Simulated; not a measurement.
# KLuS₂: anisotropic transport of electrons

KLuS₂, trigonal, space group R3̄m (No. 166), with a = 3.949 Å and c = 21.871 Å. The plot compares the c axis with directions perpendicular to it, at 300 K. Bands from the unnamed code (PBEsol, 18 × 18 × 18 k-points) were interpolated to a fine mesh. The curves assume rigid bands and one relaxation time τ for all carriers. The run uses the measured cell.

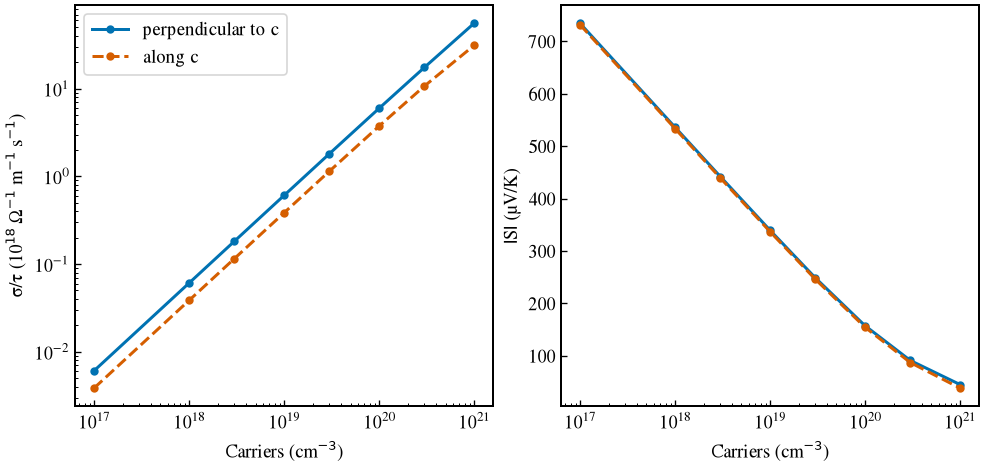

At 10²⁰ electrons per cm³ σ/τ is 1.6 times as large perpendicular to c as along it, while |S| differs by 3 µV/K (157 perpendicular to c, 154 along it). The ratio is that of σ/τ; a relaxation time that depends on direction would change it.

Unless a measurement is named, the values are calculated.

Measured cost of this study's runs, whether or not they are used above (unnamed code, PBEsol, KLuS2, 4 atoms, cutoff 420 eV), all on 2 threads of Intel Xeon Platinum 8488C (Sapphire Rapids), shared host:

| run | k-mesh | dense mesh | wall time |
| --- | --- | --- | --- |
| SCF | 6×6×6 | – | 3.7 s |
| relaxation of atoms | 9×9×9 | – | 21 s |
| SCF | 9×9×9 | – | 36 s |
| SCF, dense-mesh levels and bands, from a saved state | 9×9×9 | 18×18×18 | 26 s |
| SCF and states at listed k-points, from a saved state | 9×9×9 | – | 7.6 s |
